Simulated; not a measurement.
**LiRh: one candidate structure**

Where does LiRh go from the start given, structure listed in a database for this formula (P-6m2, No. 187)?

Program: an electronic-structure code. Level of theory: DFT r2SCAN, scalar-relativistic, plane waves, PAW. These are calculated values, not measurements.

## (1) Starting point

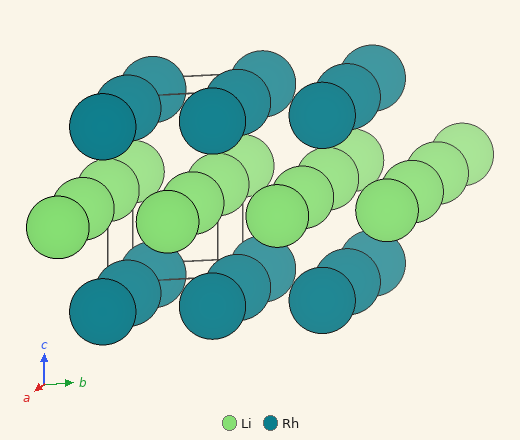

Start, viewed slightly off an axis; lithium green, rhodium blue. 3×3×1 cells are drawn. Atoms on the faces are drawn again on the opposite ones.

Structure file:

```cif
data_structure
_symmetry_space_group_name_H-M 'P 1'
_symmetry_Int_Tables_number 1
_cell_length_a 2.6523
_cell_length_b 2.6523
_cell_length_c 4.3266
_cell_angle_alpha 90.000
_cell_angle_beta 90.000
_cell_angle_gamma 120.000
_cell_volume 26.36
loop_
_atom_site_label
_atom_site_type_symbol
_atom_site_fract_x
_atom_site_fract_y
_atom_site_fract_z
_atom_site_occupancy
Li1 Li 0.00000 0.00000 0.50000 1
Rh1 Rh 0.66667 0.33333 0.00000 1
```

## (2) A first look at the start

Contents of input.yaml:

```yaml
crystal:
  lattice:
    - [2.6523004602, 0.0, 0.0]
    - [-1.3261502301, 2.296959577, 0.0]
    - [0.0, 0.0, 4.32660441]
  atoms:
    - { symbol: Li, position: [0.0, 0.0, 0.5] }
    - { symbol: Rh, position: [0.66666667, 0.33333333, 0.0] }
basis:
  ecutwfc: 500
kpoints:
  mp_grid: { grid: [6, 6, 4] }
hamiltonian:
  xc: r2scan
scf:
  occupations: { method: gaussian, width: 0.1 }
  lower_state_search: "off"
output:
  forces: true
  stress: true
  eigenvalues: true
```

On the command line:

```sh
> dft run input.yaml --threads 1 --pin off --max-ram 2560MiB --backend cpu --events-out ev --progress --plain --runs-dir out
```

Standard output, shortened:

```text
Warning: RAYON_NUM_THREADS=1 ignored (pool sized by the plan → 1); use --threads N
[...]
Pseudopotentials: kind: paw
Pseudopotential: Li, paw, valence charge 3, recommended cutoff 500 eV (meta_gga), Li.paw
Pseudopotential: Rh, paw, valence charge 17, recommended cutoff 500 eV (meta_gga), Rh.paw
Functional definition: r2SCAN
[...]
Crystal: 2 atoms, lattice volume = 26.359 Å³
Basis set: ecut = 500 eV, 687 PW (Γ), exchange–correlation on 80×80×128 points (64 copies of the dense FFT grid, shifted against one another)
Bands: 14, of which v1, the nominal top of the filled ones, is band 10 counted from 1 (9 counted from 0)
Symmetry: 12 space group operations
Space group: P-6m2 (ITA 187), of the structure as read, at distance tolerance 3.0e-5 Å
k-points: 21 of 144 (time reversal used)
[...]
SCF iter   1: F=-6620.729464 eV  HF=-6620.714835 eV  |F-HF|=1.46e-2  |Δ(HF+E_count)|=         —  Δρ=1.61e-2  dr2=3.64e-2  dr2_τ=1.03e-2  ethr=1.77e-3  ⟨swp⟩=4.9  Hψ=1553  notcnv=0
[...]
SCF iter   8: F=-6620.740485 eV  HF=-6620.740485 eV  |F-HF|=7.94e-10  |Δ(HF+E_count)|=   2.36e-9  Δρ=2.17e-6  dr2=1.82e-9  dr2_τ=6.78e-11  ethr=5.00e-10  ⟨swp⟩=5.5  Hψ=1224  notcnv=0
[...]
SCF converged after 8 iterations
Free energy (F): -6620.740485 eV
[...]
E sigma→0 (E₀):  -6620.735883 eV
Entropy (-TS):   -0.009203 eV (-4.602 meV/atom)
Fermi energy:    12.303142 eV
[...]
--- Forces (eV/Å), atoms counted from 1 ---
  atom   1  Li    -0.00000000     0.00000000     0.00000000
  atom   2  Rh     0.00000000    -0.00000000     0.00000000
[...]
--- Stress (GPa, compression-positive) ---
       -1.595443       0.000000       0.000000
       -0.000000      -1.595443       0.000000
        0.000000       0.000000       0.126290
  P = ⅓ Tr σ = -1.0215 GPa (-10.215 kbar)
--- Band table (eV; the first three rows and the last of 21) ---
  k-point 0: bands = ["-68.0783", "-34.9336", "-34.9336", "-34.8478", "-34.5180", "6.1109", "8.5155", "10.0467", "10.0467", "12.5093", "12.5093", "13.1505", "20.5722", "30.4727"]
[...]
```

Run time: 2.3 s. Hardware: 1 thread of Arm Neoverse V2, shared host; peak memory 0.32 GiB.

The probe gives pressure -1.0 GPa, largest force 0.00 eV/Å, gap on this mesh none (metal). By this gap the next run takes a mesh of 24×24×14.

## (3) The relaxation

input.yaml: that of step 2 with these lines changed.

```diff
@@ -11,3 +11,3 @@
 kpoints:
-  mp_grid: { grid: [6, 6, 4] }
+  mp_grid: { grid: [24, 24, 14] }
 hamiltonian:
@@ -16,3 +16,2 @@
   occupations: { method: gaussian, width: 0.1 }
-  lower_state_search: "off"
 output:
@@ -21 +20,6 @@
   eigenvalues: true
+relax:
+  adjacent_minimum: "off"
+  f_tol: 0.01
+  max_steps: 80
+  cell: { stress_tol: 0.05 }
```

On the command line:

```sh
> dft run input.yaml --threads 1 --pin off --max-ram 2560MiB --backend cpu --events-out ev --progress --plain --runs-dir out
```

Standard output:

```text
Warning: RAYON_NUM_THREADS=1 ignored (pool sized by the plan → 1); use --threads N
Engine: dft, aarch64-unknown-linux-gnu
[... 4 set-up lines as earlier in the session ...]
  parameter k0 = 0.174
  parameter k1 = 0.065
  parameter a1 = 4.9479
  exchange = r2scan_x(k0 = k0, k1 = k1, a1 = a1)
  correlation = r2scan_c
Crystal: 2 atoms, lattice volume = 26.359 Å³
Basis set: ecut = 500 eV, 687 PW (Γ), exchange–correlation on 80×80×128 points (64 copies of the dense FFT grid, shifted against one another)
Bands: 14, of which v1, the nominal top of the filled ones, is band 10 counted from 1 (9 counted from 0)
[... 2 set-up lines as earlier in the session ...]
k-points: 488 of 8064 (time reversal used)
Non-local potential: Li, projectors of the file, l = 0: 3, l = 1: 2, l = 2: 1
Non-local potential: Rh, projectors of the file, l = 0: 3, l = 1: 2, l = 2: 2, l = 3: 1
PAW form: soft (Blöchl's): semilocal exchange-correlation on the pseudo side does not see the compensation charge
PAW frozen core: Rh, regenerated for the run's functional (the file was generated under x = pbe(κ = 0.804, μ = 0.2195149727645171), c = pbe(β = 0.06672455060314922))
PAW one-centre angular grid: Li, 302 points (default); XC on 327 of its mesh's 2665 points in the sphere
PAW one-centre angular grid: Rh, 590 points (default); XC on 160 Gauss nodes
Initial density: superposition of atomic densities (neutral atoms: chi_scale 0, normalization atom), corrected by the library's trained network
Initial wavefunctions: pseudopotential atomic-orbital guess
Functional: x = r2scan, c = r2scan; τ floored in thin density (d = 2e-4 eV/Å³)
SCF iter   1: F=—  HF=-6620.729128 eV  |F-HF|=—  |Δ(HF+E_count)|=         —  Δρ=1.46e-2  dr2=7.70e-2  dr2_τ=8.51e-3  ethr=1.77e-3  ⟨swp⟩=5.0  Hψ=33958  notcnv=0
preconditioner: auto → none  [metal: Δε(μ)=0.002 eV  Ē_g=9.323 eV  σ=0.100 eV  W_gap=0.01  n_scr=2 (ndim 8)  ℏωp=22.9 eV  f_vac=0.000  D(μ)=1.66/eV (n_scr^D=22)  sad-step TF]
SCF iter   2: F=—  HF=-6620.749416 eV  |F-HF|=—  |Δ(HF+E_count)|=   2.03e-2  Δρ=7.63e-3  dr2=2.21e-2  dr2_τ=1.26e-3  ethr=3.85e-4  ⟨swp⟩=2.0  Hψ=12570  notcnv=0  defer=50
SCF iter   3: F=—  HF=-6620.747501 eV  |F-HF|=—  |Δ(HF+E_count)|=   1.92e-3  Δρ=2.16e-3  dr2=1.54e-3  dr2_τ=1.69e-4  ethr=1.11e-4  ⟨swp⟩=2.0  Hψ=10297  notcnv=0  defer=50
SCF iter   4: F=—  HF=-6620.747396 eV  |F-HF|=—  |Δ(HF+E_count)|=   1.05e-4  Δρ=5.93e-4  dr2=1.12e-4  dr2_τ=8.95e-6  ethr=7.72e-6  ⟨swp⟩=2.3  Hψ=8892  notcnv=0  defer=50
SCF iter   5: F=—  HF=-6620.747412 eV  |F-HF|=—  |Δ(HF+E_count)|=   1.63e-5  Δρ=1.97e-4  dr2=4.73e-6  dr2_τ=1.01e-6  ethr=5.60e-7  ⟨swp⟩=2.1  Hψ=8631  notcnv=0  defer=50
SCF iter   6: F=—  HF=-6620.747413 eV  |F-HF|=—  |Δ(HF+E_count)|=   3.68e-7  Δρ=6.81e-5  dr2=1.04e-6  dr2_τ=3.27e-8  ethr=2.37e-8  ⟨swp⟩=2.5  Hψ=11017  notcnv=0  defer=50
SCF iter   7: F=-6620.747413 eV  HF=-6620.747413 eV  |F-HF|=1.10e-8  |Δ(HF+E_count)|=   3.32e-7  Δρ=1.76e-5  dr2=9.56e-8  dr2_τ=1.22e-9  ethr=5.00e-10  ⟨swp⟩=3.4  Hψ=26996  notcnv=0
SCF 1 converged in 7 iterations: F = -6620.747413 eV  dr2 = 9.56e-8
relax step   1: F+E_penalty+E_count = -6620.74741295 eV  Δ(F+E_penalty+E_count) = +0.000e0 eV  max|allowed force component| = 8.890e-18 eV/Å  Δτ_max = 0.0000 Å  P = -1.084 GPa  Ω = 26.359 Å³  (7 SCF iters, dr2 threshold 1.00e-7 eV, accepted)
Crystal: 2 atoms, lattice volume = 26.079 Å³
Basis set: ecut = 500 eV, 663 PW (Γ), exchange–correlation on 80×80×128 points (64 copies of the dense FFT grid, shifted against one another)
Initial density: handed on by an earlier stage of this run
Initial wavefunctions: those handed on with the density
iter 1 solved again at ethr=8.05e-6 eV; its pass at ethr=3.10e-3 eV (dr2=1.61e-3 eV) is discarded
SCF iter   1: F=—  HF=-6620.743729 eV  |F-HF|=—  |Δ(HF+E_count)|=         —  Δρ=2.04e-3  dr2=1.45e-3  dr2_τ=4.28e-3  ethr=8.05e-6  ⟨swp⟩=1.5  Hψ=43318  notcnv=0
preconditioner: auto → none  [metal: Δε(μ)=0.002 eV  Ē_g=9.249 eV  σ=0.100 eV  W_gap=0.01  n_scr=2 (ndim 8)  ℏωp=23.0 eV  f_vac=0.000  D(μ)=1.74/eV (n_scr^D=22)]
SCF iter   2: F=—  HF=-6620.748710 eV  |F-HF|=—  |Δ(HF+E_count)|=   4.98e-3  Δρ=2.83e-3  dr2=2.69e-3  dr2_τ=2.15e-4  ethr=7.24e-6  ⟨swp⟩=2.0  Hψ=11316  notcnv=0
SCF iter   3: F=—  HF=-6620.748229 eV  |F-HF|=—  |Δ(HF+E_count)|=   4.81e-4  Δρ=1.06e-3  dr2=3.07e-4  dr2_τ=1.00e-5  ethr=7.24e-6  ⟨swp⟩=1.9  Hψ=8354  notcnv=0
SCF iter   4: F=—  HF=-6620.748178 eV  |F-HF|=—  |Δ(HF+E_count)|=   5.04e-5  Δρ=1.88e-4  dr2=7.51e-6  dr2_τ=5.87e-7  ethr=1.53e-6  ⟨swp⟩=2.1  Hψ=9424  notcnv=0
SCF iter   5: F=—  HF=-6620.748175 eV  |F-HF|=—  |Δ(HF+E_count)|=   3.61e-6  Δρ=1.52e-4  dr2=5.75e-6  dr2_τ=2.41e-7  ethr=3.76e-8  ⟨swp⟩=1.1  Hψ=7112  notcnv=0
SCF iter   6: F=—  HF=-6620.748174 eV  |F-HF|=—  |Δ(HF+E_count)|=   8.48e-7  Δρ=5.14e-5  dr2=6.12e-7  dr2_τ=2.40e-8  ethr=2.87e-8  ⟨swp⟩=2.0  Hψ=9053  notcnv=0
SCF iter   7: F=-6620.748174 eV  HF=-6620.748174 eV  |F-HF|=3.20e-8  |Δ(HF+E_count)|=   1.04e-7  Δρ=1.45e-5  dr2=4.79e-8  dr2_τ=2.03e-9  ethr=1.00e-9  ⟨swp⟩=4.4  Hψ=24272  notcnv=0
SCF 2 converged in 7 iterations: F = -6620.748174 eV  dr2 = 4.79e-8
relax step   2: F+E_penalty+E_count = -6620.74817373 eV  Δ(F+E_penalty+E_count) = -7.608e-4 eV  max|allowed force component| = 8.023e-18 eV/Å  Δτ_max = 0.0000 Å  P = +0.540 GPa  Ω = 26.079 Å³  energy of the carried Pulay correction = +4.688e-5 eV  (7 SCF iters, dr2 threshold 2.00e-7 eV, accepted)
Crystal: 2 atoms, lattice volume = 26.168 Å³
iter 1 solved again at ethr=7.63e-7 eV; its pass at ethr=3.10e-3 eV (dr2=1.53e-4 eV) is discarded
SCF iter   1: F=—  HF=-6620.747894 eV  |F-HF|=—  |Δ(HF+E_count)|=         —  Δρ=6.78e-4  dr2=1.52e-4  dr2_τ=4.96e-4  ethr=7.63e-7  ⟨swp⟩=2.1  Hψ=41696  notcnv=0
preconditioner: auto → none  [metal: Δε(μ)=0.002 eV  Ē_g=9.224 eV  σ=0.100 eV  W_gap=0.01  n_scr=2 (ndim 8)  ℏωp=23.0 eV  f_vac=0.000  D(μ)=1.77/eV (n_scr^D=22)]
SCF iter   2: F=—  HF=-6620.748462 eV  |F-HF|=—  |Δ(HF+E_count)|=   5.68e-4  Δρ=9.38e-4  dr2=2.88e-4  dr2_τ=2.35e-5  ethr=7.61e-7  ⟨swp⟩=2.0  Hψ=11475  notcnv=0
SCF iter   3: F=—  HF=-6620.748410 eV  |F-HF|=—  |Δ(HF+E_count)|=   5.12e-5  Δρ=3.60e-4  dr2=3.41e-5  dr2_τ=1.15e-6  ethr=7.61e-7  ⟨swp⟩=1.9  Hψ=8400  notcnv=0
SCF iter   4: F=—  HF=-6620.748404 eV  |F-HF|=—  |Δ(HF+E_count)|=   5.95e-6  Δρ=4.75e-5  dr2=3.94e-7  dr2_τ=7.72e-8  ethr=1.71e-7  ⟨swp⟩=2.1  Hψ=9250  notcnv=0
SCF iter   5: F=—  HF=-6620.748405 eV  |F-HF|=—  |Δ(HF+E_count)|=   1.59e-7  Δρ=4.81e-5  dr2=5.54e-7  dr2_τ=2.65e-8  ethr=1.00e-9  ⟨swp⟩=5.0  Hψ=29078  notcnv=0
SCF iter   6: F=-6620.748404 eV  HF=-6620.748404 eV  |F-HF|=1.79e-8  |Δ(HF+E_count)|=   9.26e-8  Δρ=1.24e-5  dr2=3.42e-8  dr2_τ=1.17e-9  ethr=1.00e-9  ⟨swp⟩=3.0  Hψ=25311  notcnv=0
SCF 3 converged in 6 iterations: F = -6620.748404 eV  dr2 = 3.42e-8
relax step   3: F+E_penalty+E_count = -6620.74840446 eV  Δ(F+E_penalty+E_count) = -2.307e-4 eV  max|allowed force component| = 1.735e-18 eV/Å  Δτ_max = 0.0000 Å  P = -0.013 GPa  Ω = 26.168 Å³  energy of the carried Pulay correction = +3.150e-5 eV  (6 SCF iters, dr2 threshold 2.00e-7 eV, accepted)
Initial wavefunctions: pseudopotential atomic-orbital guess (no wavefunctions were taken with the density)
iter 1 solved again at ethr=3.75e-8 eV; its pass at ethr=3.10e-3 eV (dr2=7.51e-6 eV) is discarded
SCF iter   1: F=—  HF=-6620.748375 eV  |F-HF|=—  |Δ(HF+E_count)|=         —  Δρ=1.87e-5  dr2=4.29e-8  dr2_τ=6.88e-8  ethr=3.75e-8  ⟨swp⟩=3.0  Hψ=52394  notcnv=0
preconditioner: auto → none  [metal: Δε(μ)=0.005 eV  Ē_g=9.224 eV  σ=0.100 eV  W_gap=0.03  n_scr=2 (ndim 8)  ℏωp=23.0 eV  f_vac=0.000  D(μ)=1.77/eV (n_scr^D=22)]
SCF iter   2: F=—  HF=-6620.748374 eV  |F-HF|=—  |Δ(HF+E_count)|=   6.07e-7  Δρ=9.90e-6  dr2=2.67e-8  dr2_τ=4.07e-9  ethr=2.14e-10  ⟨swp⟩=2.0  Hψ=11557  notcnv=0
SCF iter   3: F=—  HF=-6620.748374 eV  |F-HF|=—  |Δ(HF+E_count)|=   3.16e-9  Δρ=5.77e-6  dr2=3.39e-9  dr2_τ=9.99e-10  ethr=1.33e-10  ⟨swp⟩=2.1  Hψ=8918  notcnv=0
SCF iter   4: F=—  HF=-6620.748374 eV  |F-HF|=—  |Δ(HF+E_count)|=   1.36e-9  Δρ=2.27e-6  dr2=2.91e-10  dr2_τ=2.31e-10  ethr=1.70e-11  ⟨swp⟩=2.2  Hψ=11512  notcnv=0
SCF iter   5: F=-6620.748374 eV  HF=-6620.748374 eV  |F-HF|=1.27e-11  |Δ(HF+E_count)|=  4.27e-10  Δρ=2.92e-7  dr2=6.43e-12  dr2_τ=3.33e-12  ethr=1.00e-12  ⟨swp⟩=3.9  Hψ=32024  notcnv=0
SCF 4 converged in 5 iterations: F = -6620.748374 eV  dr2 = 6.43e-12
relax step   4: F+E_penalty+E_count = -6620.74837412 eV  Δ(F+E_penalty+E_count) = +3.034e-5 eV  max|allowed force component| = 4.192e-18 eV/Å  Δτ_max = 0.0000 Å  P = -0.014 GPa  Ω = 26.168 Å³  stress off target by 2.03e-2 GPa  SCF on the basis re-selected at this cell (its energy is not comparable with the rows above)  (5 SCF iters)
basis re-selected at this cell: Δ(F+E_penalty+E_count) = +3.034e-5 eV, ΔP = -0.001 GPa vs the last step (what re-selecting the basis moved, of the pressure what is left beyond the Pulay correction that the steps carried, after the strain that the cell walked since its last selection, with what the two solves' SCF thresholds leave and, on support functions, any second-order correction that the steps lacked; it is no measure of the basis error at this ecutwfc). This SCF's stress stands 2.03e-2 GPa from its target on what of the cell is left free (relax.cell.stress_tol is 5.00e-2 GPa) and its largest allowed force component is 4.19e-18 eV/Å (relax.f_tol is 1.00e-2 eV/Å): within both
SCF converged after 5 iterations
Free energy (F): -6620.748374 eV
Harris-Foulkes:  -6620.748374 eV  (|F-HF|=1.27e-11)
Internal energy: -6620.739526 eV  (E = F + TS)
E sigma→0 (E₀):  -6620.743950 eV
Entropy (-TS):   -0.008848 eV (-4.424 meV/atom)
Fermi energy:    12.424112 eV
--- Per-component energies (eV) ---
  E_band       = -312.974098
  E_kinetic    = 596.290056
  E_local      = -2553.172882  (includes V_loc(G=0)·N_el)
  E_nonlocal   = 323.454700
  E_hartree    = 959.534767
  E_xc         = -227.206992
  E_vxc        = -329.589423  (∫ρ·V_xc dr)
  E_paw        = -3626.637702  (= ΣΔE_a)
  E_vpaw       = -291.648192  (= ΣTr[D̂ρ^β])
  E_aug_tail   = 0.000481  (compensation charges beyond the density's cutoff)
  E_vtau       = 22.621701  (kinetic-family band-sum trace: ∫τ·v_τ [+ j·A + Jᵃ·Aᵃ] dr)
  E_ewald      = -2092.631995
  E_core_change = -0.369959  (= ΣΔE_core)
  E_smearing   = -0.008848  (= −TS)
  E_closure    = 0.000000  (closes the sum)
  Σ components = -6620.748374   (vs F -6620.748374, Δ=0.00e0)
--- Forces (eV/Å), atoms counted from 1 ---
  atom   1  Li    -0.00000000    -0.00000000     0.00000000
  atom   2  Rh    -0.00000000     0.00000000     0.00000000
  max |Σ_I F_I| component: 1.01e-17 eV/Å
--- Stress (GPa, compression-positive) ---
       -0.020266       0.000000       0.000000
        0.000000      -0.020266       0.000000
        0.000000       0.000000      -0.000506
  P = ⅓ Tr σ = -0.0137 GPa (-0.137 kbar)
--- Band table (eV; the first three rows and the last of 488) ---
  k-point 0: bands = ["-67.8170", "-34.6961", "-34.6210", "-34.6210", "-34.4316", "6.2508", "8.6110", "10.2969", "10.2969", "12.7286", "12.7286", "13.2195", "20.7028", "30.7420"]
  k-point 1: bands = ["-67.8170", "-34.7002", "-34.6210", "-34.6210", "-34.4274", "6.2663", "8.6339", "10.2973", "10.2973", "12.7270", "12.7270", "13.0917", "20.8840", "30.7259"]
  k-point 2: bands = ["-67.8170", "-34.7112", "-34.6210", "-34.6210", "-34.4163", "6.3097", "8.7048", "10.2983", "10.2983", "12.7224", "12.7224", "12.7449", "21.3900", "30.6777"]
  k-point 487: bands = ["-67.7003", "-35.1182", "-35.1156", "-34.5793", "-34.3652", "9.5208", "9.8714", "9.8752", "10.0657", "11.7399", "16.4274", "19.1051", "20.5263", "21.5536"]
--- Relaxed structure (3 steps of the walk, 3 accepted, 1 SCFs on fresh bases) ---
  F+E_penalty+E_count = -6620.74837412 eV   max|allowed force component| = 4.192e-18 eV/Å   (the final SCF, on the basis selected at the relaxed cell)
  cell:  # Å, volume = 26.1684 Å³
    - [2.642422920062596, 0.0, 0.0]
    - [-1.321211460031298, 2.288405376316465, 0.0]
    - [0.0, 0.0, 4.327544573814991]
  atoms:
    - { symbol: Li, position: [-9.251858607474687e-18, -1.8503717008154222e-17, 0.49999999999999994] }
    - { symbol: Rh, position: [0.6666666666666665, 0.33333333333333326, 0.0] }
```

Run time: 2.2 min. Hardware: 1 thread of Arm Neoverse V2, shared host; peak memory 0.61 GiB.

Relaxation path:

```csv
step,energy from step 1 (eV/cell),largest force component (eV/Å),pressure (GPa),volume (Å³)
1,0.0000,0.0000,-1.08,26.36
2,-0.0008,0.0000,0.54,26.08
3,-0.0010,0.0000,-0.01,26.17
4,-0.0010,0.0000,-0.01,26.17
```

Step 1 is the start. Step 4 repeats the geometry before it on a plane-wave basis chosen anew for that cell, so its energy need not be comparable with the rows above.

|  | before | after | change |
| --- | --- | --- | --- |
| a (Å) | 2.652 | 2.642 | -0.4 % |
| b (Å) | 2.652 | 2.642 | -0.4 % |
| c (Å) | 4.327 | 4.328 | 0.0 % |
| volume (Å³/atom) | 13.18 | 13.08 | -0.7 % |
| shortest distance (Å) | 2.650 | 2.642 | -0.3 % |
| space group (0.01 Å) | P-6m2 | P-6m2 | same |

Forces and stress were held to the start's 12 operations: a distortion of lower symmetry was not tested.

## (4) Changing settings: mp_grid.grid [19, 19, 11], hubbard.sites [{species: Rh, l: d, u_eff: 4.0}], hubbard.double_counting amf

Contents of input.yaml:

```yaml
crystal:
  lattice:
    - [2.6424229201, 0.0, 0.0]
    - [-1.32121146, 2.2884053763, 0.0]
    - [0.0, 0.0, 4.3275445738]
  atoms:
    - { symbol: Li, position: [0.0, 0.0, 0.5] }
    - { symbol: Rh, position: [0.6666666667, 0.3333333333, 0.0] }
basis:
  ecutwfc: 500
kpoints:
  mp_grid: { grid: [19, 19, 11] }
hamiltonian:
  xc: r2scan
  hubbard: { sites: [{ species: Rh, l: d, u_eff: 4.0 }], double_counting: amf }
scf:
  occupations: { method: gaussian, width: 0.1 }
output:
  forces: true
  eigenvalues: true
  stress: true
```

On the command line:

```sh
> dft run input.yaml --threads 1 --pin off --max-ram 2560MiB --backend cpu --events-out ev --progress --plain --runs-dir out
```

Standard output, shortened:

```text
Warning: RAYON_NUM_THREADS=1 ignored (pool sized by the plan → 1); use --threads N
Li: projections on atomic orbitals take those of the free atom 1s2 2s1, of charge +0.00 (hamiltonian.pseudopotentials.projection_atoms); the dataset's partial waves leave at most 8.9e-11 of an orbital's norm unspanned inside its sphere
Rh: projections on atomic orbitals take those of the free atom [Ar 3d10] 4s2 4p6 4d8 5s1, of charge +0.00 (hamiltonian.pseudopotentials.projection_atoms); the dataset's partial waves leave at most 8.9e-6 of an orbital's norm unspanned inside its sphere
[...]
[... 4 set-up lines as earlier in the session ...]
[...]
Crystal: 2 atoms, lattice volume = 26.168 Å³
[...]
SCF iter   9: F=-6620.844684 eV  HF=-6620.844684 eV  |F-HF|=4.86e-10  |Δ(HF+E_count)|=   7.39e-8  Δρ=3.46e-6  dr2=3.26e-9  dr2_τ=8.76e-11  ethr=4.98e-10  ⟨swp⟩=3.1  Hψ=12856  notcnv=0
[...]
SCF converged after 9 iterations
Free energy (F): -6620.844684 eV
[...]
E sigma→0 (E₀):  -6620.840715 eV
Entropy (-TS):   -0.007938 eV (-3.969 meV/atom)
Fermi energy:    12.393198 eV
[...]
DFT+U double counting: amf (around mean field; hamiltonian.hubbard.double_counting)
--- Forces (eV/Å), atoms counted from 1 ---
  atom   1  Li     0.00000000    -0.00000000     0.00000000
  atom   2  Rh     0.00000000     0.00000000    -0.00000000
[...]
--- Stress (GPa, compression-positive) ---
        1.533809       0.000000      -0.000000
        0.000000       1.533809       0.000000
       -0.000000       0.000000      -1.642488
  P = ⅓ Tr σ = 0.4750 GPa (4.750 kbar)
--- Band table (eV; the first three rows and the last of 240) ---
  k-point 0: bands = ["-67.7636", "-34.6500", "-34.6500", "-34.4814", "-34.4661", "6.2101", "8.4872", "10.6549", "10.6549", "12.5331", "12.5331", "13.2706", "20.7214", "30.6566"]
[...]
Occupation matrices written to <dir>
```

It took 22 s on 1 thread of Arm Neoverse V2, shared host; peak memory 0.48 GiB.

| run | ending | energy change | pressure (GPa) | gap (eV) | force (eV/Å) | cycles | time |
| --- | --- | --- | --- | --- | --- | --- | --- |
| step 3 | converged | 0 | 0.0 | 0.00 | 0.00 | - | 2.2 min |
| variant | converged | -48.2 meV/atom (U changed: no physical gain or loss) | 0.5 | 0.00 | 0.00 | 9 | 22 s |

Changing the k-point mesh and Hubbard U moves the energy by -48.2 meV/atom, and the pressure goes from 0.0 to 0.5 GPa. The U term adds an energy of its own, so the shift says nothing about which run is better.

## (5) Results

Formation energies count from the elements, computed with the same settings in runs not shown here.

| quantity | value |
| --- | --- |
| cell | a = 2.642 Å, b = 2.642 Å, c = 4.328 Å, α = 90.00°, β = 90.00°, γ = 120.00° |
| space group | P-6m2 (No. 187) |
| volume | 13.08 Å³/atom |
| gap on the mesh | none (metal) |
| formation energy from the elements | -0.168 eV/atom |

**Reading.** The space group stayed P-6m2, and from the first guess the volume went from 13.18 to 13.08 Å³/atom. With -0.17 eV/atom it lies under the elements, which doesn't yet make it stable against other compounds of them.
